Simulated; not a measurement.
# F_N in GaN (F-43m), charge −1

How does the lattice of GaN (F-43m) respond to F_N at charge −1, and which states lie at the filling edge? The model is a cell of 54 host atoms with 1 N taken out and 1 F put in.

Program: an electronic-structure code. Level of theory: plane-wave PAW DFT, r2SCAN; relaxation and single points of a defect supercell at fixed charge in a uniform background. Results are calculated unless marked as measured.

## (1) Starting point

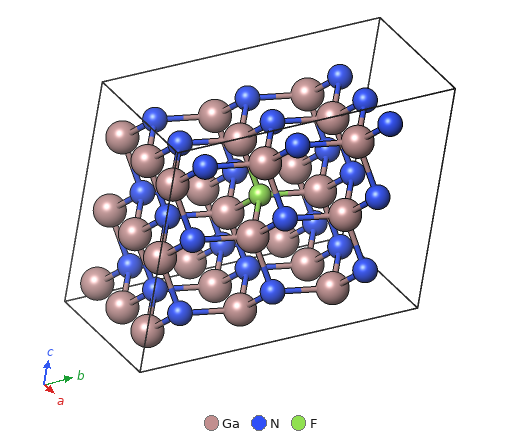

The cell as given, slightly off an axis (gallium pink, nitrogen blue, fluorine green).

The cell holds 54 atoms: 27 Ga, 26 N and 1 F. Its edges and angles: a = 9.542 Å, b = 9.542 Å, c = 9.542 Å, α = 60.0°, β = 60.0°, γ = 60.0°. It derives from GaN (space group F-43m). Nearest the centre at fractional (0.417, 0.417, 0.417): F28 at 0.00 Å, Ga29 at 1.95 Å, Ga45 at 1.95 Å, Ga33 at 1.95 Å, Ga27 at 1.95 Å, N46 at 3.18 Å, N34 at 3.18 Å, N16 at 3.18 Å. The cell carries charge −1.

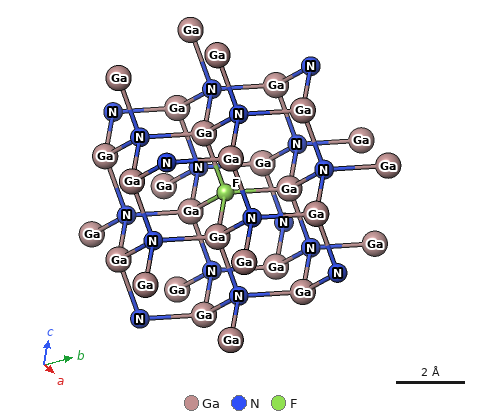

The atoms within 5 Å of the centre.

As a file:

```xyz
54
Lattice="0.0000 6.7473 6.7473 6.7473 0.0000 6.7473 6.7473 6.7473 0.0000" Properties=species:S:1:pos:R:3 pbc="T T T"
Ga    0.0000    0.0000    0.0000
N     1.1245    1.1245    1.1245
Ga    2.2491    2.2491    0.0000
N     3.3736    3.3736    1.1245
Ga    4.4982    4.4982    0.0000
N     5.6227    5.6227    1.1245
Ga    2.2491    0.0000    2.2491
N     3.3736    1.1245    3.3736
Ga    4.4982    2.2491    2.2491
N     5.6227    3.3736    3.3736
Ga    6.7473    4.4982    2.2491
N     7.8718    5.6227    3.3736
Ga    4.4982    0.0000    4.4982
N     5.6227    1.1245    5.6227
Ga    6.7473    2.2491    4.4982
N     7.8718    3.3736    5.6227
Ga    8.9964    4.4982    4.4982
N    10.1209    5.6227    5.6227
Ga    0.0000    2.2491    2.2491
N     1.1245    3.3736    3.3736
Ga    2.2491    4.4982    2.2491
N     3.3736    5.6227    3.3736
Ga    4.4982    6.7473    2.2491
N     5.6227    7.8718    3.3736
Ga    2.2491    2.2491    4.4982
N     3.3736    3.3736    5.6227
Ga    4.4982    4.4982    4.4982
F     5.6227    5.6227    5.6227
Ga    6.7473    6.7473    4.4982
N     7.8718    7.8718    5.6227
Ga    4.4982    2.2491    6.7473
N     5.6227    3.3736    7.8718
Ga    6.7473    4.4982    6.7473
N     7.8718    5.6227    7.8718
Ga    8.9964    6.7473    6.7473
N    10.1209    7.8718    7.8718
Ga    0.0000    4.4982    4.4982
N     1.1245    5.6227    5.6227
Ga    2.2491    6.7473    4.4982
N     3.3736    7.8718    5.6227
Ga    4.4982    8.9964    4.4982
N     5.6227   10.1209    5.6227
Ga    2.2491    4.4982    6.7473
N     3.3736    5.6227    7.8718
Ga    4.4982    6.7473    6.7473
N     5.6227    7.8718    7.8718
Ga    6.7473    8.9964    6.7473
N     7.8718   10.1209    7.8718
Ga    4.4982    4.4982    8.9964
N     5.6227    5.6227   10.1209
Ga    6.7473    6.7473    8.9964
N     7.8718    7.8718   10.1209
Ga    8.9964    8.9964    8.9964
N    10.1209   10.1209   10.1209
```

Screening for the image-charge correction: ε∞ = 6.00, ε0 = 10.56, computed on the host (DFPT, PBEsol, on the r2SCAN cell), and a cell off the functional's own equilibrium shifts the ionic part.

The cell's shortest repeat is 9.5 Å.

The total moment is held at 1 μB.

## (2) Relaxing the atoms, r2SCAN

Random displacements of about 0.05 Å break the site symmetry at the start, so that the relaxation can reach a distorted minimum if there is one. Forces are taken on a 2×2×2 shifted mesh. The cell holds 1 electron more than the neutral one, with a uniform background that keeps it neutral on the whole. The electron count is odd, so at least one spin is unpaired; this run locks the moment at 1 μB.

Contents of qm1_M1.relax/input.yaml:

```yaml
crystal:
  lattice:
    - [0.0, 2.24909694, 2.24909694]
    - [2.24909694, 0.0, 2.24909694]
    - [2.24909694, 2.24909694, 0.0]
  atoms:
    - { symbol: Ga, position: [0.0, 0.0, 0.0] }
    - { symbol: "N", position: [0.25, 0.25, 0.25] }
  supercell: [3, 3, 3]
  defects: [{ substitution: { at: 27, symbol: F } }]
total_charge: -1
basis:
  ecutwfc: 500
  xc_grid: 2
hamiltonian:
  xc: r2scan
  pseudopotentials: { kind: paw, paw: { folder: soft_1 } }
kpoints:
  mp_grid: { grid: [2, 2, 2], shift: [0.5, 0.5, 0.5] }
magnetization:
  spin_polarized: true
  initial_magnetization: 1
  spin_locking: { lock_magnetization: hard }
scf:
  occupations: { method: fixed }
  max_iter: 60
output:
  forces: true
  charged_corrections: { epsilon: 6.0, static_epsilon: 10.56 }
relax:
  f_tol: 0.02
  max_steps: 80
  random_displacement: { amplitude: 0.05, seed: 7476 }
checkpoint:
  write: "../qm1_M1.relax.run"
  compress: false
  write_wavefunctions: true
  write_every: 100000
```

Command:

```sh
$ dft run input.yaml --threads 4 --pin off --max-ram 15073MiB --backend cpu --events-out ev --progress --plain --runs-dir out
```

Numbers of over 12 decimals in the logs are rounded to 6 here.

Log:

```text
[... repeated set-up lines and file paths are left out, and long positions are rounded to six places ...]
Warning: This run holds its total moment fixed (magnetization.spin_locking.lock_magnetization: hard) and mixes its density by anderson or broyden (scf.mixing.algorithm, typed or taken by auto). [...]
Engine: dft, x86_64-unknown-linux-gnu
Pseudopotentials: kind: paw
Pseudopotential: Ga, paw, valence charge 13, recommended cutoff 500 eV (meta_gga), soft_1/Ga.paw
Pseudopotential: N, paw, valence charge 5, recommended cutoff 500 eV (meta_gga), soft_1/N.paw
Pseudopotential: F, paw, valence charge 7, recommended cutoff 500 eV (meta_gga), soft_1/F.paw
Functional definition: r2SCAN
  parameter k0 = 0.174
  parameter k1 = 0.065
  parameter a1 = 4.9479
  exchange = r2scan_x(k0 = k0, k1 = k1, a1 = a1)
  correlation = r2scan_c
Crystal: 54 atoms, lattice volume = 614.353 Å³
Basis set: ecut = 500 eV, 15593 PW (Γ), exchange–correlation on 144×144×144 points (8 copies of the dense FFT grid, shifted against one another)
Bands: 299, of which v1, the nominal top of the filled ones, is band 245 counted from 1 (244 counted from 0)
Symmetry: 1 space group operations
k-points: 4 of 8 (time reversal used)
Non-local potential: Ga, projectors of the file, l = 0: 2, l = 1: 2, l = 2: 3, l = 3: 1
Non-local potential: N, projectors of the file, l = 0: 2, l = 1: 2, l = 2: 1
Non-local potential: F, projectors of the file, l = 0: 2, l = 1: 2, l = 2: 1
PAW form: soft (Blöchl's): semilocal exchange-correlation on the pseudo side does not see the compensation charge
PAW frozen core: Ga, regenerated for the run's functional (the file was generated under x = pbe(κ = 0.804, μ = 0.219515), c = pbe(β = 0.066725))
PAW frozen core: N, regenerated for the run's functional (the file was generated under x = pbe(κ = 0.804, μ = 0.219515), c = pbe(β = 0.066725))
PAW frozen core: F, regenerated for the run's functional (the file was generated under x = pbe(κ = 0.804, μ = 0.219515), c = pbe(β = 0.066725))
PAW one-centre angular grid: Ga, 590 points (default); XC on 160 Gauss nodes
PAW one-centre angular grid: N, 302 points (default); XC on 160 Gauss nodes
PAW one-centre angular grid: F, 302 points (default); XC on 160 Gauss nodes
Initial density: superposition of atomic densities (chi_scale 0.1, normalization cell, long waves kept (reshape's long-wave potential 0.49 eV rms))
Starting moments: Σ|m| = 1 μB on 54 of 54 sites
Initial wavefunctions: pseudopotential atomic-orbital guess
Functional: x = r2scan, c = r2scan; τ floored in thin density (d = 2e-4 eV/Å³)
SCF iter   1: F=—  HF=-113198.426315 eV  |F-HF|=—  |Δ(HF+E_count)|=         —  Δρ=7.60e-2 (↑7.45e-2 ↓7.60e-2)  dr2=1.67e2  dr2_τ=2.50e0  dr2_m=2.58e-2  M=1.000 μB ∫|m|=1.035 μB  β_m=1.20  ethr=3.10e-3  ⟨swp⟩=4.4  Hψ=6356  notcnv=0  defer=396
preconditioner: auto → Resta (q_TF=auto, 2.626 Å⁻¹)  ε∞=4.5  [insulator: Δε(μ)=0.192 eV  Ē_g=17.799 eV  n_scr=168 (ndim 8)  ℏωp=33.1 eV  f_vac=0.000  ε∞_Penn≈4.5]
spin=Collinear: Resta preconditioning applied to the charge; magnetization (m = ρ↑ − ρ↓) channel mixes plain (no charge-response kernel on spin).
SCF iter   2: F=—  HF=-113171.838823 eV  |F-HF|=—  |Δ(HF+E_count)|=    2.66e1  Δρ=3.61e-2 (↑3.61e-2 ↓3.58e-2)  dr2=3.29e1  dr2_τ=2.54e-1  dr2_m=4.74e-3  M=1.000 μB ∫|m|=1.063 μB  β_m=1.20  ethr=3.10e-3  ⟨swp⟩=4.0  Hψ=5312  notcnv=0  defer=393  κ⁻¹=1.0e0(r=1)
SCF iter   3: F=—  HF=-113168.151730 eV  |F-HF|=—  |Δ(HF+E_count)|=    3.69e0  Δρ=2.18e-2 (↑2.14e-2 ↓2.18e-2)  dr2=8.43e0  dr2_τ=4.49e-2  dr2_m=2.20e-3  M=1.000 μB ∫|m|=1.075 μB  β_m=1.20  ethr=3.10e-3  ⟨swp⟩=3.4  Hψ=3356  notcnv=0  defer=417  κ⁻¹=5.7e-2(r=2)
SCF iter   4: F=—  HF=-113167.692773 eV  |F-HF|=—  |Δ(HF+E_count)|=   4.59e-1  Δρ=1.10e-2 (↑1.10e-2 ↓1.08e-2)  dr2=1.62e0  dr2_τ=1.74e-2  dr2_m=1.27e-3  M=1.000 μB ∫|m|=1.079 μB  β_m=1.20  ethr=1.72e-3  ⟨swp⟩=3.8  Hψ=4651  notcnv=0  defer=420  κ⁻¹=4.9e-3(r=3)
SCF iter   5: F=—  HF=-113167.581069 eV  |F-HF|=—  |Δ(HF+E_count)|=   1.12e-1  Δρ=3.57e-3 (↑3.57e-3 ↓3.45e-3)  dr2=2.25e-1  dr2_τ=2.19e-3  dr2_m=9.78e-4  M=1.000 μB ∫|m|=1.082 μB  β_m=1.20  ethr=3.32e-4  ⟨swp⟩=3.8  Hψ=4006  notcnv=0  defer=420  κ⁻¹=1.2e-3(r=4)
SCF iter   6: F=—  HF=-113167.597684 eV  |F-HF|=—  |Δ(HF+E_count)|=   1.66e-2  Δρ=1.79e-3 (↑1.64e-3 ↓1.79e-3)  dr2=5.00e-2  dr2_τ=4.50e-4  dr2_m=1.61e-4  M=1.000 μB ∫|m|=1.084 μB  β_m=1.20  ethr=4.61e-5  ⟨swp⟩=2.2  Hψ=3560  notcnv=0  defer=420  κ⁻¹=1.5e-4(r=5)
SCF iter   7: F=—  HF=-113167.618054 eV  |F-HF|=—  |Δ(HF+E_count)|=   2.04e-2  Δρ=1.02e-3 (↑1.02e-3 ↓8.82e-4)  dr2=1.29e-2  dr2_τ=7.97e-5  dr2_m=1.59e-4  M=1.000 μB ∫|m|=1.083 μB  β_m=1.20  ethr=1.02e-5  ⟨swp⟩=3.1  Hψ=3991  notcnv=0  defer=420  κ⁻¹=6.3e-5(r=6)
SCF iter   8: F=—  HF=-113167.624705 eV  |F-HF|=—  |Δ(HF+E_count)|=   6.65e-3  Δρ=4.47e-4 (↑4.17e-4 ↓4.47e-4)  dr2=2.19e-3  dr2_τ=2.45e-5  dr2_m=1.36e-5  M=1.000 μB ∫|m|=1.084 μB  β_m=1.20  ethr=2.63e-6  ⟨swp⟩=2.8  Hψ=4063  notcnv=0  defer=420  κ⁻¹=1.1e-5(r=7)
SCF iter   9: F=—  HF=-113167.624821 eV  |F-HF|=—  |Δ(HF+E_count)|=   1.17e-4  Δρ=1.66e-4 (↑1.66e-4 ↓1.58e-4)  dr2=4.31e-4  dr2_τ=1.79e-6  dr2_m=1.77e-6  M=1.000 μB ∫|m|=1.084 μB  β_m=1.20  ethr=4.47e-7  ⟨swp⟩=2.4  Hψ=4317  notcnv=0  defer=420  κ⁻¹=1.6e-6(r=8)
SCF iter  10: F=—  HF=-113167.624944 eV  |F-HF|=—  |Δ(HF+E_count)|=   1.22e-4  Δρ=7.04e-5 (↑6.95e-5 ↓7.04e-5)  dr2=7.51e-5  dr2_τ=1.47e-6  dr2_m=7.65e-7  M=1.000 μB ∫|m|=1.084 μB  β_m=1.20  ethr=8.81e-8  ⟨swp⟩=2.0  Hψ=4038  notcnv=0  defer=420  κ⁻¹=4.1e-6(r=8)
SCF iter  11: F=—  HF=-113167.624974 eV  |F-HF|=—  |Δ(HF+E_count)|=   3.07e-5  Δρ=2.83e-5 (↑2.75e-5 ↓2.83e-5)  dr2=7.35e-6  dr2_τ=8.20e-8  dr2_m=1.28e-7  M=1.000 μB ∫|m|=1.084 μB  β_m=1.20  ethr=2.04e-9  ⟨swp⟩=2.4  Hψ=7053  notcnv=0  κ⁻¹=9.6e-7(r=8)
SCF iter  12: F=-113167.624993 eV  HF=-113167.624986 eV  |F-HF|=7.17e-6  |Δ(HF+E_count)|=   1.12e-5  Δρ=2.02e-5 (↑2.02e-5 ↓1.96e-5)  dr2=3.76e-6  dr2_τ=3.71e-8  dr2_m=1.27e-8  M=1.000 μB ∫|m|=1.084 μB  ethr=1.50e-9  ⟨swp⟩=3.4  Hψ=6298  notcnv=0
SCF 1 converged in 12 iterations: F = -113167.624993 eV  dr2 = 3.76e-6
  greatest PAW one-centre occupation: 0.995 electrons in one spin orbital (limit 2), on the Ga atom at site 28 (counted from 0), in its partial waves of l = 2
relax step   1: F+E_penalty+E_count = -113167.62499281 eV  Δ(F+E_penalty+E_count) = +0.000e0 eV  max|allowed force component| = 2.140e0 eV/Å  Δτ_max = 0.0000 Å  (12 SCF iters, dr2 threshold 1.00e-5 eV, accepted)
[... the SCF cycles and remarks between the steps are left out from here to the last step ...]
[...]
SCF iter   3: F=—  HF=-113170.654899 eV  |F-HF|=—  |Δ(HF+E_count)|=   2.92e-4  Δρ=2.07e-4 (↑2.00e-4 ↓2.07e-4)  dr2=4.86e-4  dr2_τ=5.63e-6  dr2_m=3.20e-7  M=1.000 μB ∫|m|=1.085 μB  β_m=1.20  ethr=4.07e-7  ⟨swp⟩=2.0  Hψ=3967  notcnv=0  defer=413  κ⁻¹=1.3e-1(r=2)
SCF iter   4: F=—  HF=-113170.654873 eV  |F-HF|=—  |Δ(HF+E_count)|=   2.65e-5  Δρ=3.88e-5 (↑3.88e-5 ↓3.88e-5)  dr2=2.61e-5  dr2_τ=3.61e-7  dr2_m=7.16e-8  M=1.000 μB ∫|m|=1.085 μB  β_m=1.20  ethr=9.93e-8  ⟨swp⟩=2.0  Hψ=3967  notcnv=0  defer=412  κ⁻¹=2.9e-3(r=3)
SCF iter   5: F=—  HF=-113170.654861 eV  |F-HF|=—  |Δ(HF+E_count)|=   1.19e-5  Δρ=2.36e-5 (↑2.36e-5 ↓2.14e-5)  dr2=9.11e-6  dr2_τ=5.64e-8  dr2_m=6.01e-8  M=1.000 μB ∫|m|=1.085 μB  β_m=1.20  ethr=5.33e-9  ⟨swp⟩=2.0  Hψ=3956  notcnv=0  defer=392  κ⁻¹=7.0e-4(r=4)
SCF iter   6: F=—  HF=-113170.654866 eV  |F-HF|=—  |Δ(HF+E_count)|=   5.32e-6  Δρ=1.42e-5 (↑1.25e-5 ↓1.42e-5)  dr2=3.42e-6  dr2_τ=1.65e-8  dr2_m=2.32e-8  M=1.000 μB ∫|m|=1.085 μB  β_m=1.20  ethr=1.86e-9  ⟨swp⟩=2.0  Hψ=3956  notcnv=0  defer=392  κ⁻¹=2.7e-4(r=5)
SCF iter   7: F=—  HF=-113170.654866 eV  |F-HF|=—  |Δ(HF+E_count)|=   4.23e-7  Δρ=4.10e-6 (↑3.93e-6 ↓4.10e-6)  dr2=2.41e-7  dr2_τ=1.78e-9  dr2_m=6.02e-9  M=1.000 μB ∫|m|=1.085 μB  β_m=1.20  ethr=7.00e-10  ⟨swp⟩=2.0  Hψ=3956  notcnv=0  defer=392  κ⁻¹=4.1e-5(r=6)
SCF iter   8: F=—  HF=-113170.654866 eV  |F-HF|=—  |Δ(HF+E_count)|=   1.34e-7  Δρ=2.67e-6 (↑2.67e-6 ↓2.63e-6)  dr2=8.98e-8  dr2_τ=1.39e-9  dr2_m=2.15e-10  M=1.000 μB ∫|m|=1.085 μB  β_m=1.20  ethr=2.04e-11  ⟨swp⟩=3.0  Hψ=6336  notcnv=0  κ⁻¹=8.6e-6(r=7)
SCF iter   9: F=-113170.654867 eV  HF=-113170.654867 eV  |F-HF|=2.32e-8  |Δ(HF+E_count)|=   2.38e-7  Δρ=1.00e-6 (↑9.91e-7 ↓1.00e-6)  dr2=1.26e-8  dr2_τ=2.03e-10  dr2_m=1.34e-10  M=1.000 μB ∫|m|=1.085 μB  ethr=1.84e-11  ⟨swp⟩=4.0  Hψ=6590  notcnv=0
SCF 15 converged in 9 iterations: F = -113170.654867 eV  dr2 = 1.26e-8
relax step  15: F+E_penalty+E_count = -113170.65486673 eV  Δ(F+E_penalty+E_count) = -5.309e-4 eV  max|allowed force component| = 6.334e-3 eV/Å  Δτ_max = 0.0069 Å  (9 SCF iters, accepted)
NSCF: frozen V_eff on 4 k-points
the band table was solved once a step of the walk had ended and its energy, with any forces and stress, was formed, with the checks that follow a solve (9328 applications of the Hamiltonian). They found nothing against the state; [...]
iter 1 solved again at ethr=2.57e-12 eV; its pass at ethr=3.10e-3 eV (dr2=1.26e-8 eV) is discarded
SCF iter   1: F=—  HF=-113170.654867 eV  |F-HF|=—  |Δ(HF+E_count)|=         —  Δρ=9.99e-7 (↑9.91e-7 ↓9.99e-7)  dr2=1.25e-8  dr2_τ=2.03e-10  dr2_m=1.34e-10  M=1.000 μB ∫|m|=1.085 μB  β_m=1.20  ethr=2.57e-12  ⟨swp⟩=2.4  Hψ=8601  notcnv=0
SCF iter   2: F=-113170.654867 eV  HF=-113170.654867 eV  |F-HF|=1.26e-8  |Δ(HF+E_count)|=   1.28e-8  Δρ=7.77e-7 (↑7.77e-7 ↓7.59e-7)  dr2=8.24e-9  dr2_τ=1.01e-10  dr2_m=7.16e-12  M=1.000 μB ∫|m|=1.085 μB  ethr=2.57e-12  ⟨swp⟩=3.0  Hψ=4460  notcnv=0
SCF 16 converged in 2 iterations: F = -113170.654867 eV  dr2 = 8.24e-9
NSCF: frozen V_eff on 4 k-points
the band table was solved once a step of the walk had ended and its energy, with any forces and stress, was formed, with the checks that follow a solve (7089 applications of the Hamiltonian). They found nothing against the state; [...]
SCF converged after 2 iterations
Stability not checked: this state was not tested for a lower state beside it, because the mixer in use, unlike msr1, does not test its closes by its own steps (another_mixer; see scf.mixing.algorithm and scf.lower_state_search)
Magnetization: 1.0000 μB (245.0000 up, 244.0000 down)
Absolute magnetization: 1.0434 μB (∫|ρ↑−ρ↓|, with the PAW one-centre terms)
Spin contamination: 0.0010 ħ² per cell (⟨S²⟩ above its minimum at these occupations)
Per-site moments (μB) at R_I (Å): [(0.0016938, 0.802722), (0.014922, 0.802609), (0.010116, 0.806127), [... 51 left out ...]
Free energy (F): -113170.654867 eV
Harris-Foulkes:  -113170.654867 eV  (|F-HF|=1.26e-8)
Internal energy: -113170.654867 eV  (E = F + TS)
E sigma→0 (E₀):  -113170.654867 eV
Fermi energy:    12.789259 (↑ 13.132285, ↓ 10.626099) eV
--- Per-component energies (eV) ---
  E_band       = -434.126197
  E_kinetic    = 6588.464452
  E_local      = -38515.302756  (includes V_loc(G=0)·N_el)
  E_nonlocal   = -1383.742368
  E_hartree    = 24368.382991
  E_xc         = -3160.210238
  E_vxc        = -3830.309674  (∫ρ·V_xc dr)
  E_paw        = -57884.732877  (= ΣΔE_a)
  E_vpaw       = -12240.749998  (= ΣTr[D̂ρ^β])
  E_aug_tail   = 0.000883  (compensation charges beyond the density's cutoff)
  E_vtau       = 210.747578  (kinetic-family band-sum trace: ∫τ·v_τ [+ j·A + Jᵃ·Aᵃ] dr)
  E_ewald      = -43165.082114
  E_core_change = -18.432841  (= ΣΔE_core)
  E_smearing   = -0.000000  (= −TS)
  E_closure    = 0.000000  (closes the sum)
  E_deformation_potential = -18.055256  (in the stress; not in F)
  Σ components = -113170.654867   (vs F -113170.654867, Δ=0.00e0)
--- Forces (eV/Å), atoms counted from 1 ---
  atom   1  Ga    -0.00071543    -0.00028376    -0.00012648
  atom   2  N     -0.00012208    -0.00029439     0.00106468
  [... 9 atoms left out ...]
  atom  12  N     -0.00187055    -0.00039545     0.00134944
  [... 3 atoms left out ...]
  atom  16  N      0.00124360     0.00085503    -0.00165045
  [... 10 atoms left out ...]
  atom  27  Ga    -0.00439633    -0.00535255     0.00142473
  atom  28  F      0.00498805     0.00364881    -0.00043265
  atom  29  Ga     0.00041885     0.00307265     0.00626179
  atom  30  N      0.00064330     0.00107295    -0.00101801
  [... 2 atoms left out ...]
  atom  33  Ga    -0.00005432    -0.00187161    -0.00147653
  atom  34  N     -0.00205281    -0.00051198    -0.00033295
  [... 10 atoms left out ...]
  atom  45  Ga    -0.00032487     0.00259223    -0.00417517
  atom  46  N     -0.00141638    -0.00297801    -0.00199707
  [... 8 atoms left out ...]
  max |Σ_I F_I| component: 2.35e-3 eV/Å
--- Charged-cell corrections in eV (Makov–Payne, q = -1.000 e, ε = 10.560) ---
  F (periodic)     = -113170.654867  (uncorrected; the corrections below are reported, never added to it)
  E_corr1          = +0.231646  (monopole, q²α_M/2εL)
  F Makov-Payne    = -113170.423221  (F + E_corr1; no measured alignment; for a localised charge, not one spread in a band: unchecked)
  no potential alignment in this run, which stands beside a crystal: run the host's input off dft write-host-input, and read the two finished runs by dft place-levels (neither reads a slab, a wire or a sheet, whose cell leaves a vacuum)
--- Band table (eV; the first three rows and the last of 8) ---
  k-point 0 ↑: bands = ["-16.3939", "-7.3121", "-6.8777", "-6.7441", [... 291 left out ...] "19.0113", "19.3102", "19.5416", "19.6708"]
  k-point 1 ↑: bands = ["-16.3939", "-7.1523", "-6.9889", "-6.8379", [... 291 left out ...] "18.9725", "19.1412", "19.3524", "19.3875"]
  [... further k-points left out ...]
--- Relaxed structure (15 steps of the walk, 14 accepted, 0 SCFs on fresh bases) ---
  F+E_penalty+E_count = -113170.65486673 eV   max|allowed force component| = 6.334e-3 eV/Å
  atoms:
    - { symbol: Ga, position: [0.002593, 0.002889, -0.001690] }
    - { symbol: N, position: [0.084171, 0.084456, 0.084911] }
    [... 9 atoms left out ...]
    - { symbol: N, position: [0.078023, 0.419360, 0.758329] }
    [... 3 atoms left out ...]
    - { symbol: N, position: [0.099387, 0.743857, 0.412777] }
    [... 10 atoms left out ...]
    - { symbol: Ga, position: [0.318574, 0.318834, 0.320218] }
    - { symbol: F, position: [0.337291, 0.337370, 0.494360] }
    - { symbol: Ga, position: [0.321820, 0.322166, 0.704682] }
    - { symbol: N, position: [0.419764, 0.420061, 0.750234] }
    [... 2 atoms left out ...]
    - { symbol: Ga, position: [0.364281, 0.644028, 0.331579] }
    - { symbol: N, position: [0.423170, 0.752323, 0.416127] }
    [... 10 atoms left out ...]
    - { symbol: Ga, position: [0.643784, 0.364602, 0.331509] }
    - { symbol: N, position: [0.752061, 0.423461, 0.416120] }
    [... 8 atoms left out ...]
```

It took 29 min on 4 threads of Intel Xeon Platinum 8375C at 2.90GHz (Ice Lake), shared host; peak memory 6.2 GiB.

(Part 1 of 2 ends here.)

[Logs are printed without paths, hosts, clocks, repeated set-up lines and the standing remarks that a program may print on its own settings, such as how far it seeks lower states.]

[Hosts, paths, dates, database ids (printed as entryN), source tags and the programs' standing remarks are cut or masked in the printed files.]

[A defect's name tells the site on which it was built; relaxed atoms can leave that site.]

[For some hosts the program warned that the k-mesh of the response run may be too coarse for force constants and the static dielectric constant; such warnings are not shown here.]
